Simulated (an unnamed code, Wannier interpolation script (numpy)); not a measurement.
# Strain and the Hall conductivities of YRh, part 2 of 2

How sensitive is the Hall response of YRh to the lattice?

unnamed code; LDA, plane waves, spinors with spin–orbit coupling; Wannier interpolation.

So far. Step 7 (Berry-phase sums): The model follows the run's bands within 1.5 eV of the Fermi energy to 49 meV r.m.s. and 263 meV at worst, inside the 50 and 400 meV that were set as limits. Step 7 (Berry-phase sums): On the meshes from coarse to fine the spin Hall component z:xy at 300 K reads 1205, 1301 and 1094 (hbar/e) S/cm. The last step changes it by about 19 %, so the sum is not converged.

## Step 8: SCF on spinors, the unnamed code

Level of this step: LDA plane-wave DFT on spinors with spin-orbit coupling, PAW potentials (unnamed code).

The cell is changed (axial strain +0.040, counted from the unstrained cell), and the chain is run anew.

The cell differs from the one that the last finished run ended in (c 3.337 → 3.543 Å; other edges change by under 0.2 %).

input.yaml reads:

```yaml
crystal:
  lattice:
    - [3.34083836, 0.0, 0.0]
    - [0.0, 3.34083836, 0.0]
    - [0.0, 0.0, 3.54328]
  atoms:
    - { symbol: "Y", position: [0.5, 0.5, 0.5] }
    - { symbol: Rh, position: [0.0, 0.0, 0.0] }
kpoints:
  mp_grid: { grid: [6, 6, 6] }
  band_path:
    path:
      - [0.0, 0.0, 0.0]
      - [0.0, 0.5, 0.0]
      - [0.5, 0.5, 0.0]
      - [0.0, 0.0, 0.0]
      - [0.0, 0.0, 0.5]
      - [0.0, 0.5, 0.5]
    npoints: 15
scf:
  occupations: { method: fermi_dirac, width: 0.05 }
  n_extra_bands: 26
  max_iter: 120
hamiltonian:
  xc: lda
magnetization:
  noncollinear: true
  spin_orbit: true
output:
  write_bands: true
  eigenvalues: true
checkpoint:
  write: ck
```

The run is started by

```console
$ dft run input.yaml --threads 4 --pin off --max-ram 9216MiB --backend cpu --events-out ev --progress --plain --runs-dir out
```

Numbers of over 12 decimals in the logs are rounded to 6 here.

Log:

```text
[...]
Crystal: 2 atoms, lattice volume = 39.547 Å³
Basis set: ecut = 420 eV, 755 PW (Γ)
Bands: 54, of which v1, the nominal top of the filled ones, is band 28 counted from 1 (27 counted from 0)
Symmetry: 16 space group operations + 16 with time reversal
[...]
k-points: 40 of 216
Projection manifold: j_resolved (fully-relativistic pseudo-atomic orbitals)
[...]
k-point 0: bands = [... 24 lower, 13.6312, 13.6312, 13.9130, 13.9130, 17.2413, 17.2413, 17.7889, 17.7889, ... 22 higher]
  k-point 1: bands = [... 24 lower, 13.6446, 13.6446, 13.9670, 13.9670, 16.8449, 16.8449, 17.6578, 17.6578, ... 22 higher]
  k-point 2: bands = [... 24 lower, 13.6864, 13.6864, 14.0900, 14.0900, 16.0036, 16.0036, 16.5295, 16.5295, ... 22 higher]
  k-point 39: bands = [... 24 lower, 14.3823, 14.3823, 14.4899, 14.4899, 14.6253, 14.6253, 14.8064, 14.8064, ... 22 higher]
[key lines of the parts left out:]
SCF converged after 9 iterations
Magnetization: |M| = 0.0000 μB,  M = (+0.0000, +0.0000, +0.0000) μB
Free energy (F): -10028.222592 eV
Fermi energy:    15.379524 eV
```

The job ended after 5.4 s (4 threads of Intel Xeon Platinum 8488C (Sapphire Rapids), shared host; peak memory 0.67 GiB).

Numbers from this step:

```yaml
fermi_energy: 15.38 eV
```

The run, held to time reversal, converged; its Fermi energy lies at 15.38 eV on this program's zero.

## Step 9: The Wannier set

The Wannier step is made anew for this run.

Trial orbitals: Y 5s, Y 5p, Y 4d, Rh 5s, Rh 5p and Rh 4d (36 spinor functions). The windows are counted from the Fermi energy of the run before: outer to 34.0 eV above it, frozen to 3.0 eV.

input.yaml, the sections that differ from step 8:

```yaml
kpoints:
  mp_grid: { grid: [6, 6, 6] }
checkpoint:
  read: ck
output:
  wannier:
    kmesh: [4, 4, 4]
    projections:
      - { species: "Y", l: s, shell: 5 }
      - { species: "Y", l: p, shell: 5 }
      - { species: "Y", l: d, shell: 4 }
      - { species: Rh, l: s, shell: 5 }
      - { species: Rh, l: p, shell: 5 }
      - { species: Rh, l: d, shell: 4 }
    seedname: w
    disentanglement: { window: [9.28, 49.4], frozen_window: [9.28, 18.38] }
# crystal, scf, hamiltonian, magnetization: as in step 8
```

Log:

```text
[...]
Crystal: 2 atoms, lattice volume = 39.547 Å³
Basis set: ecut = 420 eV, 755 PW (Γ)
Bands: 54, of which v1, the nominal top of the filled ones, is band 28 counted from 1 (27 counted from 0)
Symmetry: 16 space group operations + 16 with time reversal
[...]
k-points: 40 of 216
Projection manifold: j_resolved (fully-relativistic pseudo-atomic orbitals)
[...]
k-point 0: bands = [... 24 lower, 13.6313, 13.6313, 13.9131, 13.9131, 17.2413, 17.2413, 17.7889, 17.7889, ... 22 higher]
  k-point 1: bands = [... 24 lower, 13.6447, 13.6447, 13.9670, 13.9670, 16.8449, 16.8449, 17.6578, 17.6578, ... 22 higher]
  k-point 2: bands = [... 24 lower, 13.6865, 13.6865, 14.0901, 14.0901, 16.0036, 16.0036, 16.5296, 16.5296, ... 22 higher]
  k-point 39: bands = [... 24 lower, 14.3823, 14.3823, 14.4899, 14.4899, 14.6254, 14.6254, 14.8065, 14.8065, ... 22 higher]
[key lines of the parts left out:]
SCF converged after 3 iterations
Magnetization: |M| = 0.0000 μB,  M = (+0.0000, +0.0000, +0.0000) μB
Free energy (F): -10028.222592 eV
Fermi energy:    15.379577 eV
```

It took 15 s on 4 threads; peak memory 0.86 GiB.

The run warns that some states missed the solver's threshold; the test on the path below shows whether that reached the model.

The run wrote the overlaps, projections and energies for the next step.

## Step 10: Sums over the zone

The script again builds its own model from the overlaps and sums it.

berry.in reads:

```
seed = w
model = projections
fermi_energy = 15.37952
temperature = 300
threads = 4
electrons = 12
meshes = 20 20 20  40 40 40  60 60 60
reduce_mesh = true
outer_window = 9.28 48.08
frozen_window = 9.28 18.38
subspace_iterations = 15
spread_steps = 150
start = atomic
l_leaves_out = 2 5  # p shells of the metals
broadening = 0.05
bands_file = bands.tsv
path = 0 0 0  0 0.5 0  0.5 0.5 0  0 0 0  0 0 0.5  0 0.5 0.5
check_window = 1.5
```

The run is started by

```console
$ python berry.py berry.in
```

Log:

```text
Wannier interpolation of Berry-phase quantities

 bands 86, functions 36, k-points 64 (4 4 4), neighbours 6
 states in the outer window: 60 to 68; frozen: 16 to 20
 subspace: Omega_I = 36.7496 A^2 after 15 iterations; least singular value of the projections 3.34e-02; spread descent 150 steps; share on the trial orbitals 0.9865
 total spread 44.2824 A^2
   n      centre (A)                     spread (A^2)
   1    0.7351    1.6553    1.7719     1.4822
   2    2.6048    1.6590    1.7717     1.4794
   3    1.6701    1.6703    2.7608     1.4736
   4    1.6720    1.6705    0.7805     1.4826
   5    2.6075    1.6697    1.7718     1.4729
   6    0.7286    1.6702    1.7716     1.4796
[...]
sums are averaged over 32 operations of the point group (16 with time reversal)
 Fermi level of the model for 12 electrons at 300 K: 15.2914 eV (-88 meV from the typed one)

 bands on the path within 1.5 eV of the Fermi level: miss against the run's own, r.m.s. 25.4 meV, largest 246 meV (618 levels)
 model ready after 18 s

 anomalous Hall conductivity at the Fermi level (S/cm)
   mesh            T = 0: yz          zx          xy    |  T: yz          zx          xy       seconds   points summed
   20   20   20          0.0         0.0         0.0  |         0.0         0.0         0.0       7.1      8000
   40   40   40          0.0         0.0         0.0  |         0.0         0.0         0.0       6.8      8064
   60   60   60          0.0         0.0         0.0  |         0.0         0.0         0.0      15.4     18432
 mesh 20 20 20: spin Hall z:xy x:yz y:zx     352.2     351.5     374.0; orbital    2218.8     597.8    2469.6; Nernst   0.000   0.000   0.000
 mesh 40 40 40: spin Hall z:xy x:yz y:zx     344.4     348.0     362.3; orbital    2330.0     582.1    2567.1; Nernst   0.000   0.000   0.000
 mesh 60 60 60: spin Hall z:xy x:yz y:zx     308.3     336.0     348.7; orbital    2173.7     575.6    2398.9; Nernst   0.000   0.000   0.000
 largest part removed by the averaging on the shifted mesh 20 20 20 (noise of model and mesh): ahc 6, shc 34, ohc 785

 at the Fermi level, T = 300 K: states below 12.000, density of states 0.918 /eV a cell
[...]
plasma energies xx yy zz (eV):    4.834    4.834    5.285
[...]
spin Hall conductivity ((hbar/e) S/cm); rows current, columns field
   x         0.0        0.0        0.0
             0.0        0.0      336.0
             0.0     -348.7        0.0
   y         0.0        0.0     -336.0
             0.0        0.0        0.0
           348.7        0.0        0.0
   z         0.0      308.3        0.0
          -308.3        0.0        0.0
             0.0        0.0        0.0
 orbital (atom-centred) Hall conductivity ((hbar/e) S/cm); rows current, columns field
   x         0.0        0.0        0.0
             0.0        0.0      575.6
             0.0    -2398.9        0.0
   y         0.0        0.0     -575.6
             0.0        0.0        0.0
          2398.9        0.0        0.0
   z         0.0     2173.7        0.0
         -2173.7        0.0        0.0
             0.0        0.0        0.0
[...]
done after 48 s
```

The job ended after 48 s (4 threads; peak memory 0.43 GiB).

Counting electrons on the dense mesh moves the Fermi energy by -88 meV from the typed one; the mesh and smearing of the self-consistent run and the miss of the model all enter. All sums of the script use the moved value.

The model follows the run's bands within 1.5 eV of the Fermi energy to 25 meV r.m.s. and 246 meV at worst, inside the 50 and 400 meV that were set as limits.

On the meshes from coarse to fine the spin Hall component z:xy at 300 K reads 352, 344 and 308 (hbar/e) S/cm. The last step changes it by about 12 %, so the sum is not converged.

## Step 11: The runs together

```csv
run,spin Hall conductivity ((hbar/e) S/cm),"miss along the path near the Fermi energy, r.m.s. (eV)",core-minutes
unstrained,1258,0.0236,3.2
volume strain -0.060,1094,0.0489,4.0
axial strain +0.040,308,0.0254,4.6
```

The runs together, line z:xy. Spin Hall conductivity, z:xy against shift of the Fermi energy, zero at the neutral filling; values in (hbar/e) S/cm:

| shift of the Fermi energy (eV) | unstrained | volume strain -0.060 | axial strain +0.040 |
| --- | --- | --- | --- |
| -1.50 | 593 | 245 | 825 |
| -1.25 | 118 | 52.4 | 204 |
| -1.00 | 44.7 | 85.5 | 67.7 |
| -0.75 | 126 | 157 | 80.4 |
| -0.50 | 176 | 179 | 163 |
| -0.25 | 315 | 316 | 151 |
| 0.00 | 1258 | 1094 | 308 |
| 0.25 | 335 | 399 | 1048 |
| 0.50 | 196 | 276 | 282 |
| 0.75 | 180 | 218 | 248 |
| 1.00 | 189 | 223 | 233 |
| 1.25 | 155 | 208 | 213 |
| 1.50 | 121 | 137 | 176 |

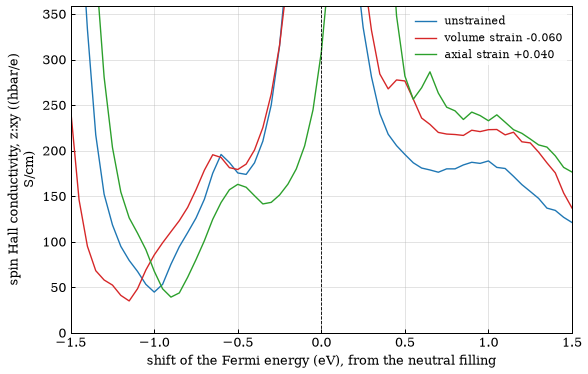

Spin Hall conductivity, z:xy, plotted against shift of the Fermi energy.

The three components z:xy, x:yz and y:zx, in (ħ/e) S/cm:

```
                 run  z:xy  x:yz  y:zx
          unstrained  1258  1258  1258
volume strain -0.060  1094  1094  1094
 axial strain +0.040   308   336   349
```

## Step 12: Outcome

- spin Hall conductivity z:xy, unstrained: 1258 (hbar/e) S/cm, in doubt
- spin Hall conductivity z:xy, volume strain -0.060: 1094 (hbar/e) S/cm, in doubt
- spin Hall conductivity z:xy, axial strain +0.040: 308 (hbar/e) S/cm, in doubt

The component that moves most, z:xy, spans 308 to 1258 (ħ/e) S/cm over the 3 runs whose values stand. Atoms moved with the cell and were not relaxed. In doubt for unstrained: the spin Hall value (not converged in the mesh). In doubt for volume strain -0.060: the spin Hall value (not converged in the mesh). In doubt for axial strain +0.040: the spin Hall value (not converged in the mesh). The key l_leaves_out is set in some of the runs alone, so the orbital Hall values in their logs rest on different operators. Axial strain changes the main axis by the stated share at fixed volume. Only the intrinsic part is computed; wherever there are carriers, scattering adds side-jump and skew parts of either sign.

[Logs and program files are shortened in this print: banners, set-up blocks, solver, clock and traceback lines can be left out without a mark of their own.]

[Logs are printed without paths, hosts, clocks, repeated set-up lines and the standing remarks that a program may print on its own settings, such as how far it seeks lower states.]

[Hosts, paths, dates, database ids (printed as entryN), source tags and the programs' standing remarks are cut or masked in the printed files.]

[Where a cell is said to come from a database of computed structures, the database is the Materials Project.]

[Lattice constants of own cells that a recipe calls measured were typed without a cited source.]
